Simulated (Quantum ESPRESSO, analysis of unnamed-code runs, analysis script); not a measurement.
**V_N in AlN (P6_3mc): levels at two cutoffs (Quantum ESPRESSO)**

Aim: the levels and formation energies of V_N in AlN (P6_3mc), first at a low plane-wave cutoff, which gives cheap structures, then at a higher one. The model is a cell of 72 host atoms with 1 N taken out.

Method: two cutoffs on one cell, in Quantum ESPRESSO 7.5.

## 1. The starting structure

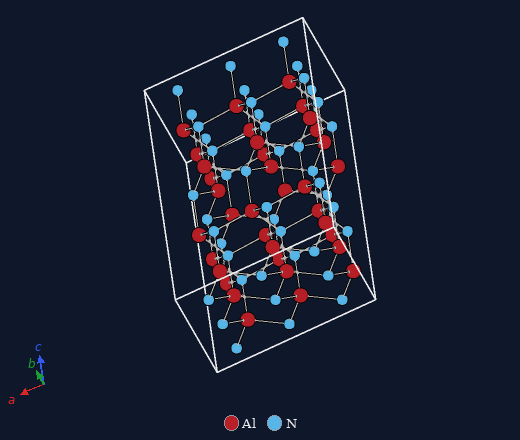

The starting structure, seen from a free direction (aluminium red, nitrogen blue). Some periodic images of atoms are drawn too.

The cell holds 71 atoms: 36 Al and 35 N. Its edges and angles: a = 9.345 Å, b = 9.345 Å, c = 9.978 Å, α = 90.0°, β = 90.0°, γ = 120.0°. It derives from AlN (space group P6_3mc). Nearest the centre at fractional (0.556, 0.444, 0.440): Al57 at 1.89 Å, Al26 at 1.89 Å, Al34 at 1.89 Å, Al33 at 1.90 Å, N63 at 3.08 Å, N59 at 3.08 Å, N32 at 3.08 Å, N28 at 3.08 Å.

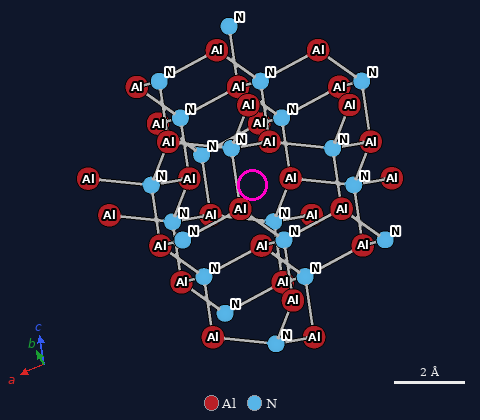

The atoms within 5 Å of the centre. A ring marks the centre wherever it is empty.

As a file:

```
CELL_PARAMETERS angstrom
9.34497 0.00000 0.00000
-4.67248 8.09298 0.00000
0.00000 0.00000 9.97783
ATOMIC_POSITIONS crystal
Al 0.22222 0.11111 0.24956
Al 0.11111 0.22222 0.49956
N 0.22222 0.11111 0.44044
N 0.11111 0.22222 0.19044
Al 0.22222 0.11111 0.74956
Al 0.11111 0.22222 0.99956
N 0.22222 0.11111 0.94044
N 0.11111 0.22222 0.69044
Al 0.22222 0.44444 0.24956
Al 0.11111 0.55556 0.49956
N 0.22222 0.44444 0.44044
N 0.11111 0.55556 0.19044
Al 0.22222 0.44444 0.74956
Al 0.11111 0.55556 0.99956
N 0.22222 0.44444 0.94044
N 0.11111 0.55556 0.69044
Al 0.22222 0.77778 0.24956
Al 0.11111 0.88889 0.49956
N 0.22222 0.77778 0.44044
N 0.11111 0.88889 0.19044
Al 0.22222 0.77778 0.74956
Al 0.11111 0.88889 0.99956
N 0.22222 0.77778 0.94044
N 0.11111 0.88889 0.69044
Al 0.55556 0.11111 0.24956
Al 0.44444 0.22222 0.49956
N 0.55556 0.11111 0.44044
N 0.44444 0.22222 0.19044
Al 0.55556 0.11111 0.74956
Al 0.44444 0.22222 0.99956
N 0.55556 0.11111 0.94044
N 0.44444 0.22222 0.69044
Al 0.55556 0.44444 0.24956
Al 0.44444 0.55556 0.49956
N 0.44444 0.55556 0.19044
Al 0.55556 0.44444 0.74956
Al 0.44444 0.55556 0.99956
N 0.55556 0.44444 0.94044
N 0.44444 0.55556 0.69044
Al 0.55556 0.77778 0.24956
Al 0.44444 0.88889 0.49956
N 0.55556 0.77778 0.44044
N 0.44444 0.88889 0.19044
Al 0.55556 0.77778 0.74956
Al 0.44444 0.88889 0.99956
N 0.55556 0.77778 0.94044
N 0.44444 0.88889 0.69044
Al 0.88889 0.11111 0.24956
Al 0.77778 0.22222 0.49956
N 0.88889 0.11111 0.44044
N 0.77778 0.22222 0.19044
Al 0.88889 0.11111 0.74956
Al 0.77778 0.22222 0.99956
N 0.88889 0.11111 0.94044
N 0.77778 0.22222 0.69044
Al 0.88889 0.44444 0.24956
Al 0.77778 0.55556 0.49956
N 0.88889 0.44444 0.44044
N 0.77778 0.55556 0.19044
Al 0.88889 0.44444 0.74956
Al 0.77778 0.55556 0.99956
N 0.88889 0.44444 0.94044
N 0.77778 0.55556 0.69044
Al 0.88889 0.77778 0.24956
Al 0.77778 0.88889 0.49956
N 0.88889 0.77778 0.44044
N 0.77778 0.88889 0.19044
Al 0.88889 0.77778 0.74956
Al 0.77778 0.88889 0.99956
N 0.88889 0.77778 0.94044
N 0.77778 0.88889 0.69044
```

Known beforehand: the electronic dielectric constant, (4.51, 4.51, 4.73) along x, y and z, and the static one, (8.19, 8.19, 9.69) along x, y and z, from a response run on this crystal (DFPT, PBEsol, ph.x of Quantum ESPRESSO) at that run's own cell.

The cell's shortest repeat is 9.3 Å.

## 2. The charge states at 27 Ry

Each charge needs its own total energy at its own relaxed structure. The atoms start from small random displacements, which break the symmetry of the ideal sites. A uniform background keeps charged cells neutral.

Method: Quantum ESPRESSO plane-wave DFT, PBEsol, GBRV 1.5 PBEsol potentials. One state in full; the table below says how the others differ.

The input, pw.in:

```
&CONTROL
  calculation = 'relax'
  prefix = 'pwscf'
  outdir = './tmp'
  pseudo_dir = './pseudo'
  tprnfor = .true.
  disk_io = 'low'
  nstep = 70
  forc_conv_thr = 0.00097
  etot_conv_thr = 0.0001
/
&SYSTEM
  ibrav = 0
  nat = 71
  ntyp = 2
  ecutwfc = 27
  ecutrho = 216
  nbnd = 145
  occupations = 'fixed'
  tot_charge = 1
  nosym = .true.
/
&ELECTRONS
  conv_thr = 7d-08
  electron_maxstep = 100
  mixing_beta = 0.5
/
&IONS
  ion_dynamics = 'bfgs'
/
ATOMIC_SPECIES
Al    26.9815 al_pbesol_v1.uspp.F.UPF
N     14.0070 n_pbesol_v1.2.uspp.F.UPF
CELL_PARAMETERS angstrom
   9.3449669904   -0.0000000009    0.0000000000
  -4.6724836455    8.0929788936    0.0000000000
   0.0000000000    0.0000000000    9.9778323648
ATOMIC_POSITIONS crystal
Al     0.2259875568    0.1164298145    0.2472309910
Al     0.1107378797    0.2167283999    0.5001200733
[... 23 atom lines left out ...]
Al     0.4386826118    0.2190301223    0.5013455940
N      0.5543408763    0.1156882151    0.4396885109
N      0.4422107539    0.2256612404    0.1885359723
[... 3 atom lines left out ...]
N      0.4474633302    0.2230563115    0.6861131002
Al     0.5549793251    0.4400864175    0.2527799555
Al     0.4430889166    0.5507114911    0.5025063422
N      0.4417920483    0.5587164153    0.1921192023
[... 3 atom lines left out ...]
N      0.4435886316    0.5503371476    0.6925603900
[... 2 atom lines left out ...]
N      0.5528238936    0.7726819696    0.4376111019
[... 14 atom lines left out ...]
Al     0.7760944726    0.5495672623    0.4994479615
[... 1 atom line left out ...]
N      0.7815619077    0.5598061048    0.1937273129
[... 3 atom lines left out ...]
N      0.7733912292    0.5570828412    0.6909962146
[... 7 atom lines left out ...]
N      0.7811176623    0.8865819887    0.6884643879
K_POINTS crystal
1
0.25 0.25 0.25 1.0
```

The input, pp_potential.in:

```
&INPUTPP
  prefix = 'pwscf'
  outdir = './tmp'
  filplot = 'potential.dat'
  plot_num = 11
/
&PLOT
  nfile = 1
  filepp(1) = 'potential.dat'
  iflag = 3
  output_format = 6
  fileout = 'potential.cube'
/
```

Launch:

```
OMP_NUM_THREADS=1 mpirun -n 2 pw.x -in pw.in > pw.out
OMP_NUM_THREADS=1 mpirun -n 2 pp.x -in pp_potential.in > pp_potential.out
```

The log of the run:

```text
[shortened: banners, details of potentials and solvers, and blank lines are left out]
     bravais-lattice index     =            0
     lattice parameter (alat)  =      17.6594  a.u.
     unit-cell volume          =    5092.3587 (a.u.)^3
     number of atoms/cell      =           71
     number of atomic types    =            2
     number of electrons       =       282.00
     number of Kohn-Sham states=          145
     kinetic-energy cutoff     =      27.0000  Ry
     charge density cutoff     =     216.0000  Ry
     scf convergence threshold =      7.0E-08
     mixing beta               =       0.5000
     number of iterations used =            8  plain     mixing
     energy convergence thresh.=      1.0E-04
     force convergence thresh. =      9.7E-04
     Exchange-correlation= SLA  PW   PSX  PSC
                           (   1   4  10   8   0   0   0)
     nstep                     =           70
     crystal axes: (cart. coord. in units of alat)
               a(1) = (   1.000000  -0.000000   0.000000 )
[...]
total energy              =    -950.63204455 Ry
     estimated scf accuracy    <          7.2E-10 Ry
     iteration #  7     ecut=    27.00 Ry     beta= 0.50
[...]
k = 0.2500 0.4330 0.2341 ( 12071 PWs)   bands (ev):
    -7.9674  -7.6561  -7.6441  -7.5125  -7.2333  -7.2238  -6.8437  -6.8173
[...]
highest occupied, lowest unoccupied level (ev):     7.2379   10.6368
!    total energy              =    -950.63204455 Ry
     estimated scf accuracy    <          1.5E-10 Ry
[...]
convergence has been achieved in   7 iterations
     Forces acting on atoms (cartesian axes, Ry/au):
     atom    1 type  1   force =    -0.00000467    0.00004390   -0.00025569
[...]
Total force =     0.004148     Total SCF correction =     0.000019
[...]
bfgs converged in  12 scf cycles and  11 bfgs steps
[...]
End of BFGS Geometry Optimization
     Final energy             =    -950.6320445512 Ry
[...]
ATOMIC_POSITIONS (crystal)
Al               0.2199791449        0.1099327372        0.2494723459
[...]
JOB DONE.
```

Elapsed: 7.3 min, on 2 MPI ranks of Arm Neoverse V2, shared host; peak memory 0.97 GiB; 15 min of CPU time.

The runs, on 2 MPI ranks of Arm Neoverse V2, shared host:

```
charge  moment held (μB)                k-points  occupations    outcome  force calls  largest force component (eV/Å)     time
    +1           no spin  one point at (¼, ¼, ¼)        fixed  converged           12                           0.020  7.3 min
    +3           no spin  one point at (¼, ¼, ¼)        fixed  converged           18                           0.019   12 min
    +2                 1  one point at (¼, ¼, ¼)        fixed  converged           17                           0.024   21 min
```

## 3. The charge states at 40 Ry

Each charge needs its own total energy at its own relaxed structure. These runs start from structures relaxed at a lower cutoff in the same cell. A uniform background keeps charged cells neutral.

Method: Quantum ESPRESSO plane-wave DFT, PBEsol, GBRV 1.5 PBEsol potentials. One state in full; the table below says how the others differ.

The input, pw.in:

```
&CONTROL
  calculation = 'relax'
  prefix = 'pwscf'
  outdir = './tmp'
  pseudo_dir = './pseudo'
  tprnfor = .true.
  disk_io = 'low'
  nstep = 70
  forc_conv_thr = 0.00097
  etot_conv_thr = 0.0001
/
&SYSTEM
  ibrav = 0
  nat = 71
  ntyp = 2
  ecutwfc = 40
  ecutrho = 324
  nbnd = 145
  occupations = 'fixed'
  tot_charge = 1
  nosym = .true.
/
&ELECTRONS
  conv_thr = 7d-08
  electron_maxstep = 100
  mixing_beta = 0.5
/
&IONS
  ion_dynamics = 'bfgs'
/
ATOMIC_SPECIES
Al    26.9815 al_pbesol_v1.uspp.F.UPF
N     14.0070 n_pbesol_v1.2.uspp.F.UPF
CELL_PARAMETERS angstrom
   9.3449669907   -0.0000000009    0.0000000000
  -4.6724836458    8.0929788935    0.0000000000
   0.0000000000    0.0000000000    9.9778323650
ATOMIC_POSITIONS crystal
Al     0.2199791449    0.1099327372    0.2494723459
Al     0.1095524377    0.2206899611    0.5003467363
[... 23 atom lines left out ...]
Al     0.4409105968    0.2161339035    0.5002802663
[... 1 atom line left out ...]
N      0.4436529846    0.2216442840    0.1924953390
[... 3 atom lines left out ...]
N      0.4446823329    0.2228366808    0.6889283414
Al     0.5544863546    0.4439286680    0.2428167141
Al     0.4412612980    0.5568450057    0.5003713445
N      0.4437101946    0.5548425052    0.1919895229
Al     0.5551086038    0.4437343016    0.7508118217
[... 2 atom lines left out ...]
N      0.4446935976    0.5539080639    0.6891432703
[... 17 atom lines left out ...]
Al     0.7822122023    0.5572168746    0.5002881148
[... 1 atom line left out ...]
N      0.7767643739    0.5547387044    0.1924751442
[... 3 atom lines left out ...]
N      0.7760905003    0.5538723913    0.6890478584
[... 2 atom lines left out ...]
N      0.8874803987    0.7763562748    0.4402026052
[... 4 atom lines left out ...]
N      0.7773192169    0.8876930472    0.6903618215
K_POINTS crystal
1
0.25 0.25 0.25 1.0
```

pp_potential.in is that of step 2.

The log of the run:

```text
[shortened: banners, details of potentials and solvers, and blank lines are left out]
[banner, memory and clock lines left out]
     bravais-lattice index     =            0
     lattice parameter (alat)  =      17.6594  a.u.
     unit-cell volume          =    5092.3587 (a.u.)^3
     number of atoms/cell      =           71
     number of atomic types    =            2
     number of electrons       =       282.00
     number of Kohn-Sham states=          145
     kinetic-energy cutoff     =      40.0000  Ry
     charge density cutoff     =     324.0000  Ry
     scf convergence threshold =      7.0E-08
     mixing beta               =       0.5000
     number of iterations used =            8  plain     mixing
     energy convergence thresh.=      1.0E-04
     force convergence thresh. =      9.7E-04
     Exchange-correlation= SLA  PW   PSX  PSC
                           (   1   4  10   8   0   0   0)
     nstep                     =           70
     crystal axes: (cart. coord. in units of alat)
[...]
iteration #  2     ecut=    40.00 Ry     beta= 0.50
[...]
total energy              =    -951.27431559 Ry
     estimated scf accuracy    <       0.00000061 Ry
     iteration # 15     ecut=    40.00 Ry     beta= 0.50
[...]
k = 0.2500 0.4330 0.2341 ( 21770 PWs)   bands (ev):
    -7.9400  -7.6275  -7.6157  -7.4836  -7.2032  -7.1937  -6.8116  -6.7853
[...]
highest occupied, lowest unoccupied level (ev):     7.2264   10.6316
!    total energy              =    -951.27431564 Ry
     estimated scf accuracy    <       0.00000004 Ry
[...]
convergence has been achieved in  15 iterations
     Forces acting on atoms (cartesian axes, Ry/au):
     atom    1 type  1   force =    -0.00002934    0.00001598   -0.00030133
[...]
Total force =     0.004418     Total SCF correction =     0.000226
[...]
bfgs converged in   1 scf cycles and   0 bfgs steps
[...]
End of BFGS Geometry Optimization
     Final energy             =    -951.2743156395 Ry
[...]
ATOMIC_POSITIONS (crystal)
Al               0.2199791449        0.1099327372        0.2494723459
```

Run time: 1.9 min. Hardware: 2 MPI ranks; peak memory 1.3 GiB; 3.9 min of CPU time.

The runs, on 2 MPI ranks of Arm Neoverse V2, shared host:

```
charge  moment held (μB)                k-points  occupations    outcome  force calls  largest force component (eV/Å)     time
    +1           no spin  one point at (¼, ¼, ¼)        fixed  converged            1                           0.023  1.9 min
    +3           no spin  one point at (¼, ¼, ¼)        fixed  converged            1                           0.022  1.7 min
    +2                 1  one point at (¼, ¼, ¼)        fixed  converged            2                           0.017  4.9 min
```

## 4. Corrections

A charged cell interacts with its periodic copies and the background. The energy of a point charge, screened by the host's static dielectric constant, removes the leading part. The potential at far atoms (Gaussian weight of 0.7 Å), less the host's and less the model's, gives a shift, which enters times the charge. Each cutoff has its own host run, band edges and elemental references.

The cutoff of 27 Ry, by state, in eV:

```
charge  moment (μB)  energy over the host, electrons at the valence top  point-charge term  shift at far sites  its spread  correction
    +1            0                                             275.880              0.261              -0.130       0.022       0.131
    +2            1                                             275.235              1.044              -0.207       0.063       0.629
    +3            0                                             274.335              2.348              -0.300       0.126       1.450
```

The cutoff of 40 Ry, by state, in eV:

```
charge  moment (μB)  energy over the host, electrons at the valence top  point-charge term  shift at far sites  its spread  correction
    +1            0                                             276.125              0.261              -0.130       0.022       0.131
    +2            1                                             275.474              1.044              -0.207       0.063       0.629
    +3            0                                             274.569              2.348              -0.299       0.126       1.452
```

## 5. Side by side

Gap and levels in eV, each from its own valence top; in brackets without the correction:

```
cutoff    gap        (+3/+2)        (+2/+1)
 27 Ry  4.038  0.080 (0.900)  0.146 (0.645)
 40 Ry  4.075  0.082 (0.905)  0.153 (0.651)
```

Formation energies in eV, Fermi level at the valence top, the exchanged atoms taken from or given to their elements:

```
charge  27 Ry  40 Ry  difference
    +3  2.750  2.719      -0.031
    +2  2.830  2.802      -0.028
    +1  2.976  2.955      -0.021
```

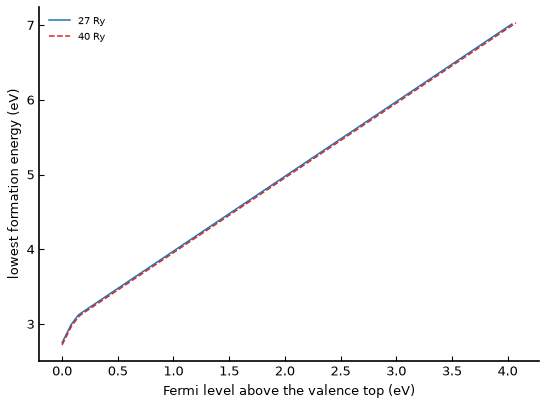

Lowest formation energy against the Fermi level, by cutoff.

## 6. Results

```json
{
 "difference in the gap": "0.037 eV",
 "largest difference in a level": "0.007 eV",
 "largest difference in a formation energy": "0.031 eV"
}
```

**Reading.** The corrected levels differ by at most 0.007 eV, at (+2/+1), the gaps by 0.037 eV and the formation energies by 0.031 eV. The cutoff of 27 Ry gives (+3/+2) at 0.08 and (+2/+1) at 0.15 eV from the valence top, in doubt (see the remarks), in a gap of 4.04 eV (charges +1 to +3 were run). The cutoff of 40 Ry gives (+3/+2) at 0.08 and (+2/+1) at 0.15 eV from the valence top, in doubt (see the remarks), in a gap of 4.08 eV (charges +1 to +3 were run). From the first structures the second relaxations gained under 0.001 eV. The remarks that follow take the numbers of the cutoff of 40 Ry. (+3/+2) lies within 0.15 eV of a band edge, inside the error of the method. At this k-point the host supercell misses the unit cell's energy on a dense mesh by 0.016 eV an atom, so the levels may move on a mesh. The largest move off an ideal site is 0.1 Å at charge +1 and 0.6 Å at +3; each charge was relaxed from one start, so a lower structure may have been missed. At charge +1, the lowest that was run, an empty one-electron level stands about 3.7 eV above the valence top, so further levels may lie in the gap at charges that weren't run. The potential shift scatters over the far sites; times the charge that is up to 0.38 eV, a measure of how far the corrections hold. Under Al-rich conditions the lowest formation energy of the charges run is negative for Fermi levels from 0.00 to 0.09 eV. The elemental reference is the N2 molecule, taken at 0 K, with no correction of the binding and no zero-point energy. Core time for the states listed: 81 min with the cutoff of 27 Ry, from displaced ideal sites, 17 min with the cutoff of 40 Ry from relaxed ones, on shared hosts. Two cutoffs alone don't show that the higher one is converged. Limits: one k-point off the zone centre stands for the whole zone; PBEsol makes the gap too small and tends to spread out bound carriers.

[Logs are printed without paths, hosts, clocks, repeated set-up lines and the standing remarks that a program may print on its own settings, such as how far it seeks lower states.]

[Hosts, paths, dates, database ids (printed as entryN), source tags and the programs' standing remarks are cut or masked in the printed files.]

[Where a table of states has a column of steps, it counts the stored structures, which are thinned; the runs took as many ionic steps or more.]

[For some hosts the program warned that the k-mesh of the response run may be too coarse for force constants and the static dielectric constant; such warnings are not shown here.]
